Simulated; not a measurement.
# FeNH₂ (doublet): relaxing a cheap start

Where does this start of FeNH₂ (doublet) end when it is relaxed?

Program: an electronic-structure code, Gaussian basis. Level of theory: UKS PBE0/def2-TZVP. These are calculated values, not measurements.

## 1. The starting structure

4 atoms, charge 0, spin multiplicity 2.

Atoms are counted from 1 here; the program's logs count them from 0.

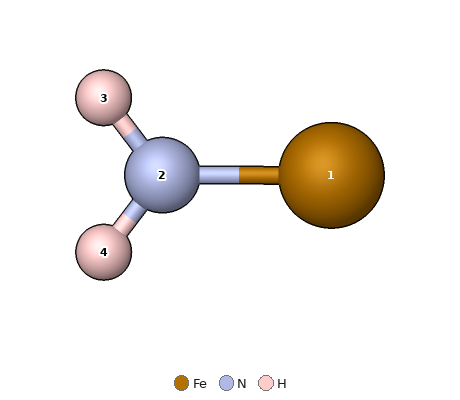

As it starts; iron orange, nitrogen light blue, hydrogen pink; atoms are numbered from 1 in the order of the file.

Coordinates:

```
Fe   -0.4141    0.0006   -0.0008
N     1.3655   -0.0021    0.0025
H     1.9856    0.8126    0.0011
H     1.9830   -0.8188    0.0061
```

The start was built by rule and, where that kept it together, relaxed with GFN2-xTB. Sticks and bond lists go by distance. 

## 2. The run

in.yaml

```yaml
crystal:
  periodic: [false, false, false]
  atoms:
    - {symbol: Fe, position_ang: [-0.414120, 0.000647, -0.000751]}
    - {symbol: N, position_ang: [1.365520, -0.002133, 0.002476]}
    - {symbol: H, position_ang: [1.985573, 0.812590, 0.001126]}
    - {symbol: H, position_ang: [1.983015, -0.818789, 0.006070]}
basis:
  gaussian: {orbitals: def2-TZVP}
magnetization: {spin_polarized: true, initial_magnetization: 1}
hamiltonian: {xc: pbe0}
relax: {f_tol: 0.004, max_steps: 80}
```

Command:

```sh
$ dft run in.yaml --threads 1 --pin off --events-out ev --progress --plain --max-ram 2176MiB
```

Standard output:

```text
Functional definition: PBE0
  name "PBE0"
  cite "Adamo & Barone, J. Chem. Phys. 110, 6158 (1999) doi:10.1063/1.478522"
  cite "Perdew, Burke & Ernzerhof, Phys. Rev. Lett. 77, 3865 (1996) doi:10.1103/PhysRevLett.77.3865"
  parent pbe
  parameter a = 0.25
  parameter kappa = 0.804
  parameter beta = 0.06672455060314922
  exchange = (1 - a)*pbe_x(kappa = kappa, mu = beta*pi^2/3) + a*exact_x
  correlation = pbe_c(beta = beta)
774 factors; their error is unknown
mean field evaluation 1: about -35884.7051 eV, gradient 7.1e1 eV
mean field evaluation 2: about -35602.4471 eV, gradient 2.5e2 eV
mean field evaluation 4: about -35887.7709 eV, gradient 6.1e1 eV
mean field evaluation 8: about -35899.0760 eV, gradient 6.4e0 eV
mean field evaluation 16: about -35900.1525 eV, gradient 2.1e-1 eV
mean field evaluation 32: about -35900.2976 eV, gradient 1.7e0 eV
mean field evaluation 64: about -35900.5073 eV, gradient 1.4e-2 eV
mean field evaluation 96: about -35900.3532 eV, gradient 7.0e-3 eV
mean field evaluation 128: about -35899.9543 eV, gradient 8.4e-1 eV
mean field evaluation 160: about -35899.7826 eV, gradient 9.3e0 eV
mean field evaluation 192: about -35900.4861 eV, gradient 8.4e-1 eV
mean field evaluation 224: about -35900.4616 eV, gradient 1.5e-1 eV
mean field evaluation 256: about -35900.4708 eV, gradient 2.9e-1 eV
mean field evaluation 288: about -35900.1901 eV, gradient 1.6e0 eV
mean field -35900.50764780 eV, -1319.3193218185 hartree, gradient 1.1e-9 eV, S^2 2.187494; 18 other end points of the search recorded, 0 dependent functions left out
the calculation of the forces begins
reference -35900.50767933 eV, -1319.3193229774 hartree; 18, 17 occupied and 70, 71 virtual orbitals, 774 factors
WARN: the results are in doubt because the forces break the atoms' symmetry
relax step   1: F+E_penalty+E_count = -35900.50764780 eV  Δ(F+E_penalty+E_count) = +0.000e0 eV  max|allowed force component| = 1.223e0 eV/Å  Δτ_max = 0.0000 Å  (2314 SCF iters, accepted)
these checks for a lower state are left out or cut short: starts, cluster_reference, orbital_swaps, neighbouring_geometries, increment
774 factors; their error is unknown
mean field evaluation 320: about -35900.5226 eV, gradient 3.4e-5 eV
mean field -35900.52261446 eV, -1319.3198718331 hartree, gradient 9.9e-6 eV, S^2 2.181856; 0 other end points of the search recorded, 0 dependent functions left out
the calculation of the forces begins
reference -35900.52264608 eV, -1319.3198729950 hartree; 18, 17 occupied and 70, 71 virtual orbitals, 774 factors
relax step   2: F+E_penalty+E_count = -35900.52261446 eV  Δ(F+E_penalty+E_count) = -1.497e-2 eV  max|allowed force component| = 6.074e-1 eV/Å  Δτ_max = 0.0200 Å  (91 SCF iters, accepted)
these checks for a lower state are left out or cut short: starts, cluster_reference, orbital_swaps, neighbouring_geometries, increment
774 factors; their error is unknown
mean field -35900.49843642 eV, -1319.3189833068 hartree, gradient 9.2e-6 eV, S^2 2.139666; 0 other end points of the search recorded, 0 dependent functions left out
the calculation of the forces begins
reference -35900.49846772 eV, -1319.3189844568 hartree; 18, 17 occupied and 70, 71 virtual orbitals, 774 factors
relax step   3: F+E_penalty+E_count = -35900.49843642 eV  Δ(F+E_penalty+E_count) = +2.418e-2 eV  max|allowed force component| = 8.251e-1 eV/Å  Δτ_max = 0.1770 Å  (111 SCF iters, rejected (line search))
these checks for a lower state are left out or cut short: starts, cluster_reference, orbital_swaps, neighbouring_geometries, increment
774 factors; their error is unknown
mean field evaluation 352: about -35900.5296 eV, gradient 2.5e-6 eV
mean field -35900.52955169 eV, -1319.3201267716 hartree, gradient 2.3e-6 eV, S^2 2.177386; 0 other end points of the search recorded, 0 dependent functions left out
the calculation of the forces begins
reference -35900.52958338 eV, -1319.3201279362 hartree; 18, 17 occupied and 70, 71 virtual orbitals, 774 factors
relax step   4: F+E_penalty+E_count = -35900.52955169 eV  Δ(F+E_penalty+E_count) = -6.937e-3 eV  max|allowed force component| = 3.902e-2 eV/Å  Δτ_max = 0.0209 Å  (93 SCF iters, accepted)
these checks for a lower state are left out or cut short: starts, cluster_reference, orbital_swaps, neighbouring_geometries, increment
774 factors; their error is unknown
mean field -35900.52959572 eV, -1319.3201283898 hartree, gradient 9.8e-6 eV, S^2 2.174742; 0 other end points of the search recorded, 0 dependent functions left out
the calculation of the forces begins
reference -35900.52962741 eV, -1319.3201295545 hartree; 18, 17 occupied and 70, 71 virtual orbitals, 774 factors
relax step   5: F+E_penalty+E_count = -35900.52959572 eV  Δ(F+E_penalty+E_count) = -4.403e-5 eV  max|allowed force component| = 1.856e-2 eV/Å  Δτ_max = 0.0027 Å  (96 SCF iters, accepted)
these checks for a lower state are left out or cut short: starts, cluster_reference, orbital_swaps, neighbouring_geometries, increment
774 factors; their error is unknown
mean field -35900.52960497 eV, -1319.3201287296 hartree, gradient 7.4e-6 eV, S^2 2.175903; 0 other end points of the search recorded, 0 dependent functions left out
the calculation of the forces begins
reference -35900.52963666 eV, -1319.3201298942 hartree; 18, 17 occupied and 70, 71 virtual orbitals, 774 factors
relax step   6: F+E_penalty+E_count = -35900.52960497 eV  Δ(F+E_penalty+E_count) = -9.245e-6 eV  max|allowed force component| = 2.445e-3 eV/Å  Δτ_max = 0.0021 Å  (86 SCF iters, accepted)
774 factors; their error is unknown
mean field evaluation 384: about -35898.3529 eV, gradient 9.3e0 eV
mean field evaluation 416: about -35900.5012 eV, gradient 1.3e-1 eV
mean field evaluation 448: about -35900.2894 eV, gradient 1.1e-1 eV
mean field evaluation 480: about -35900.2085 eV, gradient 3.5e-1 eV
mean field evaluation 512: about -35900.5292 eV, gradient 4.3e-2 eV
mean field evaluation 544: about -35900.4499 eV, gradient 3.1e0 eV
mean field evaluation 576: about -35900.3653 eV, gradient 7.6e-5 eV
mean field evaluation 608: about -35900.2470 eV, gradient 8.4e-1 eV
mean field evaluation 640: about -35900.3717 eV, gradient 3.6e0 eV
mean field evaluation 672: about -35900.3338 eV, gradient 3.8e0 eV
mean field evaluation 704: about -35900.4864 eV, gradient 1.4e-1 eV
mean field evaluation 736: about -35900.3094 eV, gradient 9.5e-2 eV
mean field -35900.52960575 eV, -1319.3201287582 hartree, gradient 3.5e-9 eV, S^2 2.175858; 19 other end points of the search recorded, 0 dependent functions left out
the calculation of the forces begins
reference -35900.52963744 eV, -1319.3201299228 hartree; 18, 17 occupied and 70, 71 virtual orbitals, 774 factors
Total energy: -35900.52963744 eV, -1319.3201299228 hartree
Atom 0 at    -0.396505     0.000620    -0.000595 Å, force     0.001092    -0.000002    -0.000079 eV/Å
Atom 1 at     1.389318    -0.002172     0.001757 Å, force    -0.001771     0.000004     0.000328 eV/Å
Atom 2 at     1.964889     0.827367     0.001363 Å, force     0.000339    -0.000277    -0.000124 eV/Å
Atom 3 at     1.962285    -0.833499     0.006396 Å, force     0.000340     0.000275    -0.000125 eV/Å
Dipole moment:    -0.079587     0.000135     0.003518 e Å
```

Run time: 4.1 min. Hardware: 1 thread of Intel Xeon 6975P-C, shared host; peak memory 0.3 GiB.

Step by step: (the energy doesn't fall at every step)

```
step  energy from step 1 (eV)  largest force component (eV/Å)
   1                   0.0000                          1.2230
   2                  -0.0150                          0.6074
   3                   0.0092                          0.8251
   4                  -0.0219                          0.0390
   5                  -0.0219                          0.0186
   6                  -0.0220                          0.0024
```

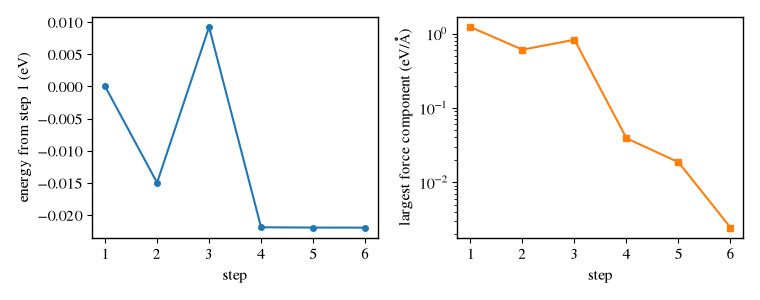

Energy and force, step by step.

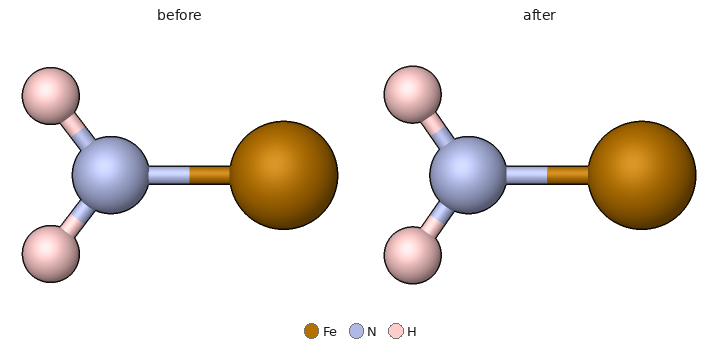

Before and after, at one scale.

Bonds that changed most:

```
  bond  before (Å)  after (Å)  change (Å)
 N2–H3       1.024      1.010      -0.014
 N2–H4       1.024      1.010      -0.014
Fe1–N2       1.780      1.786      +0.006
```

Mulliken charges at the end point, from the report:

| atom | value (e) |
| --- | --- |
| Fe1 | 0.35 |
| N2 | -0.84 |
| H3 | 0.24 |
| H4 | 0.24 |

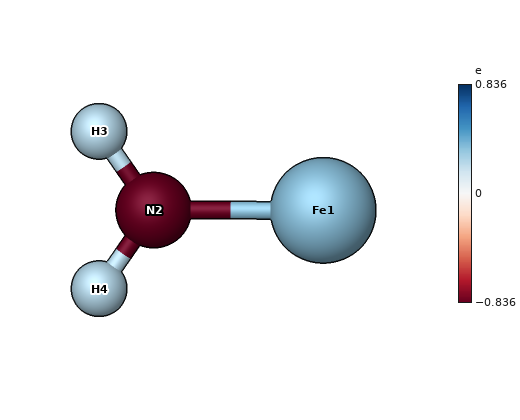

Mulliken charges at the end point, from the report, as colours on the atoms.

At the end: Bond lengths: Fe1–N2 1.786 Å, N2–H3 1.010 Å, N2–H4 1.010 Å. Angles: Fe1–N2–H3 124.7°, Fe1–N2–H4 124.7°, H3–N2–H4 110.7°.

## 3. Results

| quantity | value |
| --- | --- |
| steps | 6 |
| energy gained | 0.022 eV |
| shift from the start (rms) | 0.023 Å |
| total energy | -35900.5296 eV |
| dipole moment | 0.38 D |
| ⟨S²⟩ | 2.176 |

In words: The bonds of the start are those of the end. N2–H3 went from 1.024 to 1.010 Å. The determinant is spin-contaminated (excess 1.43). No vibrations were run, so this is a stationary point, not a proven minimum, and this spin need not be the ground state's.
